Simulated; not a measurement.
# TiHO (doublet): from Hartree-Fock to the top rungs, def2-SVP, part 2 of 2

Gaussian basis; def2-SVP, core rule «outside noble gas», up to 10 orbitals frozen. Earlier steps stand in the parts before.

**6. CCSDT(Q) on ROHF**

File in.yaml:

```yaml
crystal:
  periodic: [false, false, false]
  atoms:
    - {symbol: Ti, position_ang: [0.000000, -0.075060, 0.375924]}
    - {symbol: O, position_ang: [0.000000, 0.139135, -1.216428]}
    - {symbol: H, position_ang: [0.000000, 1.356032, 1.456176]}
basis:
  gaussian: {orbitals: def2-SVP}
magnetization: {spin_polarized: false, initial_magnetization: 1}
correlation: {method: ccsdt_q, electrons: outside_noble_gas}
```

On the command line:

```sh
$ dft run in.yaml --threads 1 --pin off --events-out ev --progress --plain --max-ram 2393MiB
```

Output:

```text
Functional definition: HF
  name "HF"
  cite "Fock, Z. Phys. 61, 126 (1930) doi:10.1007/BF01340294"
  parent pbe
  exchange = exact_x
  correlation = 0
938 factors; integrals over basis functions are off by at most 2.4e-7 eV
mean field evaluation 1: about -25120.7481 eV, gradient 6.5e1 eV
mean field evaluation 2: about -25120.8067 eV, gradient 6.5e1 eV
mean field evaluation 4: about -25132.2778 eV, gradient 1.3e1 eV
mean field evaluation 8: about -25133.2483 eV, gradient 2.1e0 eV
mean field evaluation 16: about -25133.8416 eV, gradient 1.3e-1 eV
mean field evaluation 32: about -25133.8724 eV, gradient 4.7e-2 eV
mean field evaluation 64: about -25129.9074 eV, gradient 3.1e0 eV
mean field evaluation 96: about -25133.8418 eV, gradient 5.9e-5 eV
mean field evaluation 128: about -25133.8418 eV, gradient 2.0e-5 eV
mean field evaluation 160: about -25133.7381 eV, gradient 1.2e0 eV
mean field evaluation 192: about -25133.8648 eV, gradient 5.6e-2 eV
mean field evaluation 224: about -25133.8402 eV, gradient 2.1e-1 eV
mean field evaluation 256: about -25123.1261 eV, gradient 2.7e1 eV
mean field evaluation 288: about -25126.5008 eV, gradient 1.0e1 eV
mean field evaluation 320: about -25129.7085 eV, gradient 1.8e0 eV
mean field evaluation 352: about -25133.8418 eV, gradient 9.9e-4 eV
mean field evaluation 384: about -25130.1400 eV, gradient 4.8e-1 eV
mean field evaluation 416: about -25132.2790 eV, gradient 2.0e-3 eV
mean field evaluation 448: about -25123.5688 eV, gradient 6.0e1 eV
mean field evaluation 480: about -25130.0266 eV, gradient 2.1e-2 eV
mean field evaluation 512: about -25130.1675 eV, gradient 9.2e-1 eV
mean field evaluation 544: about -25130.1597 eV, gradient 3.5e-2 eV
mean field evaluation 576: about -25128.2713 eV, gradient 1.6e0 eV
mean field evaluation 608: about -25133.6689 eV, gradient 5.0e0 eV
mean field evaluation 640: about -25133.8416 eV, gradient 6.0e-2 eV
mean field evaluation 672: about -25129.6617 eV, gradient 1.0e1 eV
mean field evaluation 704: about -25128.6295 eV, gradient 5.0e0 eV
mean field evaluation 736: about -25128.2732 eV, gradient 4.1e-1 eV
mean field evaluation 768: about -25130.3645 eV, gradient 1.3e1 eV
mean field evaluation 800: about -25129.1265 eV, gradient 1.3e-1 eV
mean field evaluation 832: about -25132.5377 eV, gradient 1.3e0 eV
mean field evaluation 864: about -25133.8847 eV, gradient 8.3e-2 eV
mean field evaluation 896: about -25130.1120 eV, gradient 5.9e-1 eV
mean field evaluation 928: about -25130.0465 eV, gradient 1.3e-1 eV
mean field evaluation 960: about -25131.0948 eV, gradient 1.3e0 eV
mean field evaluation 992: about -25127.2089 eV, gradient 8.1e0 eV
mean field evaluation 1024: about -25130.9384 eV, gradient 9.9e-1 eV
mean field -25133.88512890 eV, -923.6532421278 hartree, gradient 1.8e-6 eV, S^2 0.750000; 18 other end points of the search recorded, 0 dependent functions left out
mean field evaluation 1056: about -25133.8175 eV, gradient 6.9e0 eV
mean field evaluation 1088: about -25131.3690 eV, gradient 4.5e0 eV
mean field evaluation 1120: about -25128.7672 eV, gradient 1.6e1 eV
mean field evaluation 1152: about -25133.0437 eV, gradient 2.6e0 eV
determinant -25133.88512890 eV, -923.6532421278 hartree, with singles and doubles -25142.05512363 eV, -923.9534838962 hartree
determinant -25133.84183647 eV, -923.6516511603 hartree, with singles and doubles -25142.05430992 eV, -923.9534539929 hartree
determinant -25132.55609511 eV, -923.6044010368 hartree, with singles and doubles -25141.20481214 eV, -923.9222355254 hartree
determinant -25132.27904958 eV, -923.5942198014 hartree, with singles and doubles -25140.44075924 eV, -923.8941570991 hartree
determinant -25131.08299336 eV, -923.5502655462 hartree, with singles and doubles -25139.38015647 eV, -923.8551806664 hartree
determinant -25130.18047829 eV, -923.5170987291 hartree, with singles and doubles -25137.17483233 eV, -923.7741364990 hartree
determinant -25133.88512890 eV, -923.6532421278 hartree, with singles and doubles -25142.06005031 eV, -923.9536649486 hartree
determinant -25133.84183647 eV, -923.6516511603 hartree, with singles and doubles -25142.07358791 eV, -923.9541624462 hartree
10 core orbitals not correlated: weight in the atoms' cores, before any rotation towards them, 0.977 or more for the frozen orbitals, at most 0.019 for the correlated occupied ones
reference -25133.84183647 eV, -923.6516511603 hartree; 6, 5 occupied and 34, 35 virtual orbitals, 938 factors
second order -8.46230091 eV of doubles, -0.01006041 eV of singles
cycle   1  -7.27392832 eV  change     1.2e0 eV  update   2.5e-1
cycle   2  -8.31705687 eV  change    -1.0e0 eV  update   2.8e-1
cycle   3  -8.70047895 eV  change   -3.8e-1 eV  update   5.4e-2
cycle   4  -8.84566649 eV  change   -1.5e-1 eV  update   3.0e-2
cycle   5  -8.81714960 eV  change    2.9e-2 eV  update   2.0e-2
cycle   6  -8.81110168 eV  change    6.0e-3 eV  update   1.2e-2
cycle   7  -8.82748678 eV  change   -1.6e-2 eV  update   1.0e-2
cycle   8  -8.84700603 eV  change   -2.0e-2 eV  update   8.1e-3
cycle   9  -8.85009815 eV  change   -3.1e-3 eV  update   6.3e-3
cycle  10  -8.86304094 eV  change   -1.3e-2 eV  update   5.2e-3
cycle  11  -8.85712183 eV  change    5.9e-3 eV  update   3.8e-3
cycle  12  -8.85797890 eV  change   -8.6e-4 eV  update   2.3e-3
cycle  13  -8.86190081 eV  change   -3.9e-3 eV  update   1.6e-3
cycle  14  -8.86027296 eV  change    1.6e-3 eV  update   1.0e-3
cycle  15  -8.86168482 eV  change   -1.4e-3 eV  update   6.9e-4
cycle  16  -8.86243828 eV  change   -7.5e-4 eV  update   4.3e-4
cycle  17  -8.86195079 eV  change    4.9e-4 eV  update   3.2e-4
cycle  18  -8.86161161 eV  change    3.4e-4 eV  update   1.9e-4
cycle  19  -8.86162959 eV  change   -1.8e-5 eV  update   1.3e-4
cycle  20  -8.86161969 eV  change    9.9e-6 eV  update   8.5e-5
cycle  21  -8.86156123 eV  change    5.8e-5 eV  update   5.7e-5
cycle  22  -8.86161370 eV  change   -5.2e-5 eV  update   4.4e-5
cycle  23  -8.86164297 eV  change   -2.9e-5 eV  update   3.5e-5
cycle  24  -8.86162745 eV  change    1.6e-5 eV  update   2.7e-5
cycle  25  -8.86160218 eV  change    2.5e-5 eV  update   2.2e-5
cycle  26  -8.86158064 eV  change    2.2e-5 eV  update   1.7e-5
cycle  27  -8.86156624 eV  change    1.4e-5 eV  update   1.4e-5
cycle  28  -8.86153068 eV  change    3.6e-5 eV  update   1.0e-5
cycle  29  -8.86153331 eV  change   -2.6e-6 eV  update   7.3e-6
cycle  30  -8.86153598 eV  change   -2.7e-6 eV  update   4.2e-6
cycle  31  -8.86153303 eV  change    2.9e-6 eV  update   3.1e-6
cycle  32  -8.86153450 eV  change   -1.5e-6 eV  update   1.8e-6
cycle  33  -8.86153409 eV  change    4.1e-7 eV  update   1.4e-6
perturbative correction 0.04495928 eV, 0.0016522231 hartree
Total energy: -25142.65841127 eV, -923.9756543083 hartree
```

Wall time 90 s (1 thread of Arm Neoverse N1, shared host); peak memory 0.51 GiB.

From the report: correlation -8.8166 eV; T1 0.065; largest double amplitude 0.08.

**7. CCSDT(Q) on UHF**

in.yaml, as its differences from that of step 6:

```diff
@@ -8,3 +8,3 @@
   gaussian: {orbitals: def2-SVP}
-magnetization: {spin_polarized: false, initial_magnetization: 1}
+magnetization: {spin_polarized: true, initial_magnetization: 1}
 correlation: {method: ccsdt_q, electrons: outside_noble_gas}
```

Same command.

Output:

```text
Functional definition: HF
  name "HF"
  cite "Fock, Z. Phys. 61, 126 (1930) doi:10.1007/BF01340294"
  parent pbe
  exchange = exact_x
  correlation = 0
938 factors; integrals over basis functions are off by at most 2.4e-7 eV
mean field evaluation 1: about -25120.9201 eV, gradient 4.6e1 eV
mean field evaluation 2: about -25120.9796 eV, gradient 4.6e1 eV
mean field evaluation 4: about -25132.1672 eV, gradient 9.9e0 eV
mean field evaluation 8: about -25133.1638 eV, gradient 1.5e0 eV
mean field evaluation 16: about -25133.9324 eV, gradient 6.1e-4 eV
mean field evaluation 32: about -25133.9666 eV, gradient 7.6e-2 eV
mean field evaluation 64: about -25130.2932 eV, gradient 3.0e0 eV
mean field evaluation 96: about -25133.9324 eV, gradient 1.3e-2 eV
mean field evaluation 128: about -25133.9708 eV, gradient 6.9e-4 eV
mean field evaluation 160: about -25133.9708 eV, gradient 1.7e-2 eV
mean field evaluation 192: about -25127.9025 eV, gradient 2.3e1 eV
mean field evaluation 224: about -25133.9324 eV, gradient 7.8e-4 eV
mean field evaluation 256: about -25131.3032 eV, gradient 4.1e0 eV
mean field evaluation 288: about -25133.9324 eV, gradient 6.6e-5 eV
mean field evaluation 320: about -25129.3737 eV, gradient 1.4e1 eV
mean field evaluation 352: about -25131.7559 eV, gradient 7.1e-1 eV
mean field evaluation 384: about -25132.8188 eV, gradient 1.8e0 eV
mean field evaluation 416: about -25132.5690 eV, gradient 1.6e-1 eV
mean field evaluation 448: about -25133.9324 eV, gradient 3.5e-3 eV
mean field evaluation 480: about -25130.7981 eV, gradient 1.8e0 eV
mean field evaluation 512: about -25132.3568 eV, gradient 2.0e-1 eV
mean field evaluation 544: about -25129.0467 eV, gradient 1.8e1 eV
mean field evaluation 576: about -25131.0710 eV, gradient 2.3e-1 eV
mean field evaluation 608: about -25130.8690 eV, gradient 5.2e-2 eV
mean field evaluation 640: about -25130.8524 eV, gradient 6.3e-4 eV
mean field evaluation 672: about -25130.7114 eV, gradient 1.9e0 eV
mean field evaluation 704: about -25130.9005 eV, gradient 7.7e-1 eV
mean field evaluation 736: about -25130.7976 eV, gradient 1.6e0 eV
mean field evaluation 768: about -25131.4426 eV, gradient 9.0e-3 eV
mean field evaluation 800: about -25131.6322 eV, gradient 3.2e-1 eV
mean field evaluation 832: about -25131.0078 eV, gradient 3.2e0 eV
mean field evaluation 864: about -25130.4425 eV, gradient 4.3e-1 eV
mean field evaluation 896: about -25130.9950 eV, gradient 5.0e-1 eV
mean field evaluation 928: about -25127.7725 eV, gradient 2.3e1 eV
mean field evaluation 960: about -25126.4371 eV, gradient 2.1e1 eV
mean field -25133.97081709 eV, -923.6563911107 hartree, gradient 2.1e-6 eV, S^2 0.785130; 21 other end points of the search recorded, 0 dependent functions left out
determinant -25133.97081709 eV, -923.6563911107 hartree, with singles and doubles -25142.09501493 eV, -923.9549498747 hartree
determinant -25133.93244457 eV, -923.6549809467 hartree, with singles and doubles -25142.09276995 eV, -923.9548673732 hartree
determinant -25132.36011510 eV, -923.5971989045 hartree, with singles and doubles -25140.47396124 eV, -923.8953772503 hartree
determinant -25131.84967140 eV, -923.5784404444 hartree, with singles and doubles -25138.08831269 eV, -923.8077062832 hartree
determinant -25131.68652748 eV, -923.5724450158 hartree, with singles and doubles -25137.87639854 eV, -923.7999185817 hartree
determinant -25131.62485229 eV, -923.5701784946 hartree, with singles and doubles -25137.85774709 eV, -923.7992331534 hartree
determinant -25131.44270280 eV, -923.5634846244 hartree, with singles and doubles -25137.51712678 eV, -923.7867155880 hartree
determinant -25131.15405069 eV, -923.5528768548 hartree, with singles and doubles -25137.23258515 eV, -923.7762588762 hartree
determinant -25131.05428050 eV, -923.5492103679 hartree, with singles and doubles -25137.17383129 eV, -923.7740997114 hartree
determinant -25130.86634236 eV, -923.5423037688 hartree, with singles and doubles -25137.07453511 eV, -923.7704506444 hartree
determinant -25130.85240443 eV, -923.5417915594 hartree, with singles and doubles -25136.91811527 eV, -923.7647023211 hartree
determinant -25130.70855953 eV, -923.5365053566 hartree, with singles and doubles -25136.95246250 eV, -923.7659645585 hartree
determinant -25130.66578606 eV, -923.5349334606 hartree, with singles and doubles -25136.87934614 eV, -923.7632775817 hartree
determinant -25130.48941892 eV, -923.5284520878 hartree, with singles and doubles -25136.61424819 eV, -923.7535354120 hartree
determinant -25133.97081709 eV, -923.6563911107 hartree, with singles and doubles -25142.10132068 eV, -923.9551816065 hartree
determinant -25133.93244457 eV, -923.6549809467 hartree, with singles and doubles -25142.10958648 eV, -923.9554853691 hartree
10 core orbitals not correlated: weight in the atoms' cores, before any rotation towards them, 0.975 or more for the frozen orbitals, at most 0.021 for the correlated occupied ones
reference -25133.93244457 eV, -923.6549809467 hartree; 6, 5 occupied and 34, 35 virtual orbitals, 938 factors
second order -8.40002621 eV of doubles, -0.00000000 eV of singles
cycle   1  -7.25678743 eV  change     1.1e0 eV  update   2.4e-1
cycle   2  -8.25370446 eV  change    -1.0e0 eV  update   2.6e-1
cycle   3  -8.63352539 eV  change   -3.8e-1 eV  update   5.2e-2
cycle   4  -8.78039751 eV  change   -1.5e-1 eV  update   2.9e-2
cycle   5  -8.75637885 eV  change    2.4e-2 eV  update   2.0e-2
cycle   6  -8.75472886 eV  change    1.6e-3 eV  update   1.2e-2
cycle   7  -8.77169483 eV  change   -1.7e-2 eV  update   9.4e-3
cycle   8  -8.78980684 eV  change   -1.8e-2 eV  update   7.3e-3
cycle   9  -8.79172759 eV  change   -1.9e-3 eV  update   5.6e-3
cycle  10  -8.80244889 eV  change   -1.1e-2 eV  update   4.7e-3
cycle  11  -8.79692898 eV  change    5.5e-3 eV  update   3.5e-3
cycle  12  -8.79758445 eV  change   -6.6e-4 eV  update   2.2e-3
cycle  13  -8.80094878 eV  change   -3.4e-3 eV  update   1.5e-3
cycle  14  -8.79938502 eV  change    1.6e-3 eV  update   1.0e-3
cycle  15  -8.80090686 eV  change   -1.5e-3 eV  update   6.7e-4
cycle  16  -8.80155218 eV  change   -6.5e-4 eV  update   3.9e-4
cycle  17  -8.80106450 eV  change    4.9e-4 eV  update   2.9e-4
cycle  18  -8.80079207 eV  change    2.7e-4 eV  update   1.7e-4
cycle  19  -8.80079734 eV  change   -5.3e-6 eV  update   1.1e-4
cycle  20  -8.80077687 eV  change    2.0e-5 eV  update   7.8e-5
cycle  21  -8.80072690 eV  change    5.0e-5 eV  update   5.3e-5
cycle  22  -8.80077133 eV  change   -4.4e-5 eV  update   4.0e-5
cycle  23  -8.80080021 eV  change   -2.9e-5 eV  update   3.1e-5
cycle  24  -8.80078786 eV  change    1.2e-5 eV  update   2.3e-5
cycle  25  -8.80077126 eV  change    1.7e-5 eV  update   1.9e-5
cycle  26  -8.80075593 eV  change    1.5e-5 eV  update   1.5e-5
cycle  27  -8.80074441 eV  change    1.2e-5 eV  update   1.2e-5
cycle  28  -8.80071425 eV  change    3.0e-5 eV  update   9.0e-6
cycle  29  -8.80071671 eV  change   -2.5e-6 eV  update   6.5e-6
cycle  30  -8.80071892 eV  change   -2.2e-6 eV  update   3.5e-6
cycle  31  -8.80071660 eV  change    2.3e-6 eV  update   2.6e-6
cycle  32  -8.80071813 eV  change   -1.5e-6 eV  update   1.6e-6
cycle  33  -8.80071806 eV  change    6.7e-8 eV  update   1.2e-6
perturbative correction -0.07038575 eV, -0.0025866286 hartree
Total energy: -25142.80354838 eV, -923.9809879987 hartree
```

It took 1.8 min on 1 thread of Arm Neoverse N1, shared host; peak memory 0.41 GiB.

From the report: ⟨S²⟩ of the determinant 0.788 (pure doublet: 0.75); correlation -8.8711 eV; T1 0.060; largest double amplitude 0.08.

**8. Misses and costs**

No level here is safe as a reference; RCCSDT(Q) serves as a yardstick only. Rows without a time are mean-field rows or come out of runs for another level: lower rungs of the coupled-cluster runs, or the Hartree-Fock search.

```csv
method,energy from the lowest ROHF (kcal/mol),from RCCSDT(Q) (kcal/mol),time
ROHF,0.00,+202.32,
UHF,-1.98,+200.34,6 s
RMP2,-194.38,+7.94,
UMP2,-194.80,+7.52,
RCCSD,-188.83,+13.49,
UCCSD,-189.66,+12.66,
RCCSD(T),-203.13,-0.81,21 s
UCCSD(T),-203.58,-1.26,36 s
RCCSDT,-203.36,-1.04,
UCCSDT,-204.04,-1.72,
RCCSDT(Q),-202.32,0,90 s
UCCSDT(Q),-205.67,-3.35,1.8 min
```

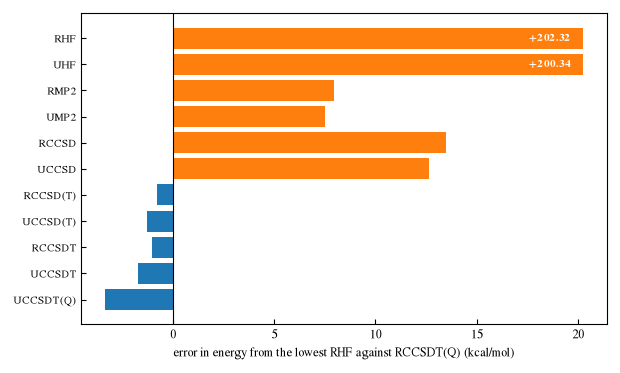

How far each level lands from RCCSDT(Q). Bars with a number in them are cut short.

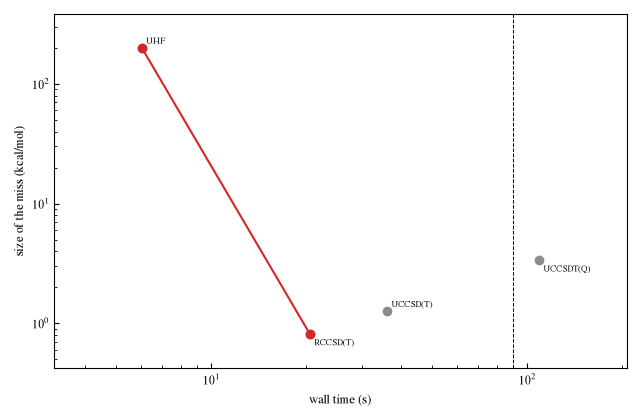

Accuracy for the time spent; red marks the levels that beat every quicker one drawn (of those quicker than the yardstick), and the dashed line is the time of RCCSDT(Q). Times are from a shared host.

Not comparable, so not listed: CISD as a restricted active space (open shells left free, so some higher excitations enter) (they don't share determinant, frozen orbitals or solution with the rows shown, or repeat one).

The ROHF row is the lowest such solution found; the determinant under the restricted MP2 and coupled-cluster rows lies 0.04 eV higher.

With the free atoms at the same levels and basis (separate runs), the atomisation energy is 8.500 eV at RCCSDT(Q), 8.552 eV at RCCSD(T), 8.501 eV at UCCSD(T), 4.210 eV at ROHF.

**9. What came out**

The summary covers parts 1 to 2.

| quantity | value |
| --- | --- |
| RCCSDT(Q) from the ROHF energy | -8.7734 eV |
| RMP2 from RCCSDT(Q) | +7.94 kcal/mol |
| UMP2 from RCCSDT(Q) | +7.52 kcal/mol |
| RCCSD from RCCSDT(Q) | +13.49 kcal/mol |
| RCCSD(T) from RCCSDT(Q) | -0.81 kcal/mol |
| UCCSD(T) from RCCSDT(Q) | -1.26 kcal/mol |
| UCCSDT(Q) from RCCSDT(Q) | -3.35 kcal/mol |
| T1 diagnostic | 0.053 |

What this shows: RCCSD(T) lands -0.81 kcal/mol from the yardstick (0.4 % of the correlation energy). Coupled cluster took another determinant than the lowest Hartree-Fock one. Warnings: coupled cluster took another determinant than the lowest; large T1 diagnostic.
